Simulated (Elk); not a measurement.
# ThMn2Si2: which magnetic order is lowest, part 3 of 3

Wanted: the moments of ThMn2Si2 and the energy of each order that was tried.

Elk 11.2.3 (patched build); revPBE; all-electron APW+lo, Dirac cores, scalar-relativistic bands.

So far, largest spin moment in the muffin-tin sphere (μB): step 2 (run 1 (ferro ++)) 1.98; step 3 (order 2, typed as antiferro +-) 2.28.

### Step 6. Spin–orbit coupling

Level of this step: revPBE; all-electron APW+lo, Dirac cores, scalar-relativistic bands with second-variational spin-orbit coupling (Elk).

Orbital moments arise only with spin–orbit coupling, and measured moments hold them.

The run goes on from the saved lowest state, with the moments along the z axis of the cell.

The input, elk.in:

```
tasks
  1
  15

xctype
  21

rgkmax
  7.0

nempty
  8

swidth
  0.001

reducebf
  0.7

epsengy
  1e-05

maxscl
  150

lmaxi
  3

spinpol
  .true.

spinorb
  .true.

cmagz
  .true.

sppath
  './'

avec
  -3.77756252313 3.77756252313 9.86909468586
  3.77756252313 -3.77756252313 9.86909468586
  3.77756252313 3.77756252313 -9.86909468586

atoms
  3
  'Th.in'
  1
  0.0000000000 0.0000000000 0.0000000000   0.000000 0.000000 0.000000
  'Mn.in'
  2
  0.7500000000 0.2500000000 0.5000000000   0.000000 0.000000 -0.000525
  0.2500000000 0.7500000000 0.5000000000   0.000000 0.000000 -0.000525
  'Si.in'
  2
  0.3786000000 0.3786000000 0.0000000000   0.000000 0.000000 0.000000
  0.6214000000 0.6214000000 0.0000000000   0.000000 0.000000 0.000000

ngridk
  8 8 8
```

The run is started by

```bash
$ OMP_NUM_THREADS=8 elk
```

Numbers of over 12 decimals in the logs are rounded to 6 here.

The program printed:

```text
Warning(gndstate): the lowest level lies among the core levels :   -2.870689379      -2.903131582
 is it the species file's wish, or a core state in the basis a second time?
Warning(gndstate): core states of species 3 leak from the muffin-tin :   0.1724406954E-02
Warning(chksvso): spin-orbit splittings by the second variation are low [figures from our tests cut]: local-orbitals by j (lorbdm 7 and 8, zora) mend levels alone
Warning(init1): few empty states an atom for a second variation :    8.000000000
 they are its basis, with spin, DFT+U, afieldc (12 by default), in Hartree-Fock and RDMFT; 30 and more for pressures

--- INFO.OUT ---
┌─────────────────────────┐
│ Elk code version 11.2.3 │
└─────────────────────────┘

All units are atomic (Hartree, Bohr, etc.)

┌──────────────────────────────────────────┐
│ Ground-state run resuming from STATE.OUT │
└──────────────────────────────────────────┘

Lattice vectors :
  -3.777562523       3.777562523       9.869094686
   3.777562523      -3.777562523       9.869094686
   3.777562523       3.777562523      -9.869094686

Species : 1 (Th)
 parameters loaded from : Th.in
 name : thorium
 nuclear charge    :   -90.00000000
 electronic charge :    90.00000000
 atomic mass :    422979.5809
 muffin-tin radius :    3.000000000
 number of radial points in muffin-tin :   1593
 inner part over the whole radius :   0.9908830622E-02
 number on inner part of muffin-tin    :   1147
 approximate nuclear radius :   0.1083425633E-03
 number of mesh points to nuclear radius :    604
 atomic positions (lattice), magnetic fields (Cartesian) :
  1 :   0.00000000  0.00000000  0.00000000    0.00000000  0.00000000  0.00000000

Species : 2 (Mn)
 parameters loaded from : Mn.in
 name : manganese
 nuclear charge    :   -25.00000000
 electronic charge :    25.00000000
 atomic mass :    100145.9370
 muffin-tin radius :    2.348433959
 number of radial points in muffin-tin :    993
 inner part over the whole radius :   0.9861622847E-02
 number on inner part of muffin-tin    :    699
 approximate nuclear radius :   0.7074591925E-04
 number of mesh points to nuclear radius :    330
 atomic positions (lattice), magnetic fields (Cartesian) :
  1 :  -0.25000000  0.25000000  0.50000000    0.00000000  0.00000000  0.00000000
  2 :   0.25000000 -0.25000000  0.50000000    0.00000000  0.00000000  0.00000000

Species : 3 (Si)
 parameters loaded from : Si.in
 name : silicon
 nuclear charge    :   -14.00000000
 electronic charge :    14.00000000
 atomic mass :    51196.73458
 muffin-tin radius :    2.152731129
 number of radial points in muffin-tin :    793
 inner part over the whole radius :   0.9965004824E-02
 number on inner part of muffin-tin    :    553
 approximate nuclear radius :   0.5963282101E-04
 number of mesh points to nuclear radius :    247
 atomic positions (lattice), magnetic fields (Cartesian) :
  1 :   0.37860000  0.37860000  0.00000000    0.00000000  0.00000000  0.00000000
  2 :  -0.37860000 -0.37860000  0.00000000    0.00000000  0.00000000  0.00000000

Total number of atoms per unit cell :    5
Total muffin-tin volume :    305.1805430
 ratio of muffin-tin to unit cell volume :   0.5417466221

Spin treatment :
 spin-polarised
 spin-orbit coupling
 global magnetic field (Cartesian) :    0.000000000       0.000000000       0.000000000
 collinear magnetisation in z-direction

Number of Bravais lattice symmetries :   16
Number of crystal symmetries         :    8
Crystal has inversion symmetry
Real symmetric eigensolver will be used

k-point grid :      8     8     8
k-point offset :    0.000000000       0.000000000       0.000000000
k-point set is reduced with full crystal symmetry group
Total number of k-points :       78

Muffin-tin radius times maximum |G+k| :    7.000000000
 using average radius
Maximum |G+k| for APW functions       :    2.916100414
Maximum (1/2)|G+k|²                   :    4.251820813
Maximum |G| for potential and density :    12.00000000
Constant for pseudocharge density :    9
 order of it for each species :   16  16  16
 order of it for pair densities of each species (exact exchange by exxq0 0: 16) :   15   9   7
Radial integration step length :    1

G-vector grid sizes :     45    45    45
Number of G-vectors :    16465

Maximum angular momentum used for
 APW functions            :    8
 outer part of muffin-tin :    6
 inner part of muffin-tin :    3

Number of empty states         :     40
Total number of valence states :    142
Total number of core states    :    108

Third-order local-orbitals added for an l without core states : T
Total number of local-orbitals :     72

Exchange-correlation functional :     21     0     0
 Revised PBE, Zhang-Yang, Phys. Rev. Lett. 80, 890 (1998)
 gradient requirement :    1
 generalised gradient approximation (GGA)

Smearing type :    3
 Fermi-Dirac
Smearing width :   0.1000000000E-02
Effective electronic temperature (K) :    315.7750248

Mixing type :    3
 Broyden mixing, J. Phys. A: Math. Gen. 17, L317 (1984)

Potential read in from STATE.OUT

┌──────────────────────────────┐
│ Self-consistent loop started │
└──────────────────────────────┘

[... earlier loops left out ...]

┌──────────────────┐
│ Loop number : 17 │
└──────────────────┘

Energies :
 Fermi                       :     0.383931
 sum of occupied eigenvalues :     -18350.866407224
 electron kinetic            :      35113.523802684
 core electron kinetic       :      34551.513262648
 Coulomb                     :     -63941.293361215
 Coulomb potential           :     -52672.521663075
 nuclear-nuclear             :     -2315.6972200643
 electron-nuclear            :     -70622.486290660
 Hartree                     :      8996.8901495092
 Madelung                    :     -37605.032529678
 xc potential                :     -791.70329024154
 xc effective B-field        :    -0.165257
 external B-field            :      0.000000
 exchange                    :     -598.13056355529
 correlation                 :     -9.059700
 electron entropic           :    -0.21568895984490E-03
 total energy                :     -29434.960038030
 (external B-field energy excluded from total)

Density of states at Fermi energy :    64.22193554
 (states/Hartree/unit cell)

Estimated indirect band gap :   0.3617059861E-03
 from k-point 58 to k-point 70
Estimated direct band gap   :   0.2693610566E-02
 at k-point 26

Charges :
 core                        :    108.0000000
 valence                     :    60.00000000
 interstitial                :    8.221439442
 muffin-tins (core leakage)
  species : 1 (Th)
   atom 1                    :    87.57643636     (  0.1827238449E-05)
  species : 2 (Mn)
   atom 1                    :    23.87406810     ( -0.2234259977E-06)
   atom 2                    :    23.87406810     ( -0.2234259977E-06)
  species : 3 (Si)
   atom 1                    :    12.22699400     (  0.1724406954E-02)
   atom 2                    :    12.22699400     (  0.1724406954E-02)
 total in muffin-tins        :    159.7785606
 total calculated charge     :    167.9961557
 total charge                :    168.0000000
 error                       :   0.3844336251E-02

Moments :
 interstitial                :   0.6057972957E-01
 muffin-tins
  species : 1 (Th)
   atom 1                    :  -0.3775014362E-01
  species : 2 (Mn)
   atom 1                    :    1.980999649
   atom 2                    :    1.980999649
  species : 3 (Si)
   atom 1                    :  -0.6963658532E-01
   atom 2                    :  -0.6963658532E-01
 total in muffin-tins        :    3.784975983
 total moment                :    3.845555713

┌──────────────────────────────┐
│ Self-consistent loop stopped │
└──────────────────────────────┘

Warning : the lowest level lies among the core levels :   -2.870689379      -2.903131582

Warning : core states of species 3 leak from the muffin-tin :   0.1724406954E-02

Wrote STATE.OUT
```

The job ended after 3.7 min (8 threads of AMD EPYC 7B13 (Zen 3), shared host; peak memory 1.1 GiB; 26 min of CPU time).

Spin moment in the muffin-tin sphere by atom:

| atom | spin moment in the muffin-tin sphere (μB) |
| --- | --- |
| Th1 | -0.04 |
| Mn2 | 1.98 |
| Mn3 | 1.98 |
| Si4 | -0.07 |
| Si5 | -0.07 |

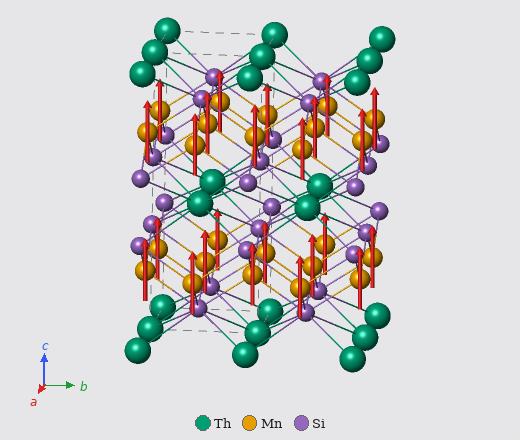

Spin moment in the muffin-tin sphere as arrows, the longest 1.98 μB. Up and down stand for the sign. Arrows give size and sign along the axis of quantisation, drawn up and down the page. 2×2×1 conventional cells are drawn. Some periodic images of atoms are drawn too.

Numbers from this step:

```yaml
density_of_states_at_the_fermi_level: 2.360 states/eV/cell
moment_between_the_spheres: 0.06058 μB
magnetization: 3.846 μB
final_state: ferromagnetic
```

Orbital moment <L> in the sphere by atom:

```csv
atom,x (μB),y (μB),z (μB),size
Th1,0.0000,0.0000,-0.0032,0.0032
Mn2,0.0000,0.0000,0.0320,0.0320
Mn3,0.0000,0.0000,0.0320,0.0320
Si4,0.0000,0.0000,0.0000,0.0000
Si5,0.0000,0.0000,0.0000,0.0000
```

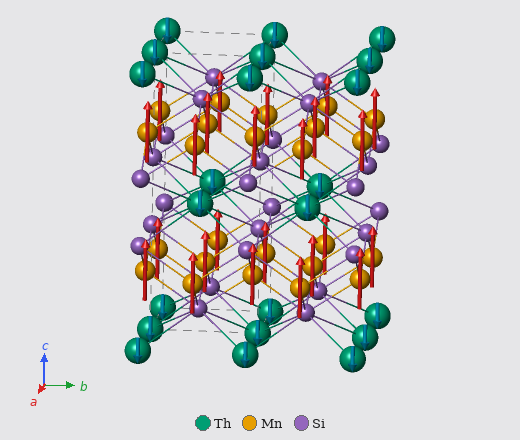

Orbital moment <L> in the sphere as arrows, the longest 0.032 μB. Each arrow also spans its atom, so small moments look longer than they are. The two directions have two colours. 2×2×1 conventional cells are drawn. Some periodic images of atoms are drawn too.

### Step 7. What came out

| Property | Result |
| --- | --- |
| lowest state found | ferromagnetic (typed ferro ++) |
| largest site moment | 1.98 μB |
| next state | antiferromagnetic, 182 meV a seeded atom higher |
| energy gained by spin polarisation | 331 meV a seeded atom |
| with spin–orbit coupling: largest spin moment and its orbital moment | 1.98 and 0.0320 μB |

In words: The lowest state found is ferromagnetic, reached from the start ferro ++, with moments up to 1.98 μB. The next state costs 182 meV a seeded atom. The orbital moment is almost quenched. Only 3 starts are shown; other collinear patterns, canted and longer-period orders are not.

[Logs and program files are shortened in this print: banners, set-up blocks, solver, clock and traceback lines can be left out without a mark of their own.]

[Logs are printed without paths, hosts, clocks, repeated set-up lines and the standing remarks that a program may print on its own settings, such as how far it seeks lower states.]

[Hosts, paths, dates, database ids (printed as entryN), source tags and the programs' standing remarks are cut or masked in the printed files.]

[Where a cell is said to come from a database of computed structures, the database is the Materials Project.]
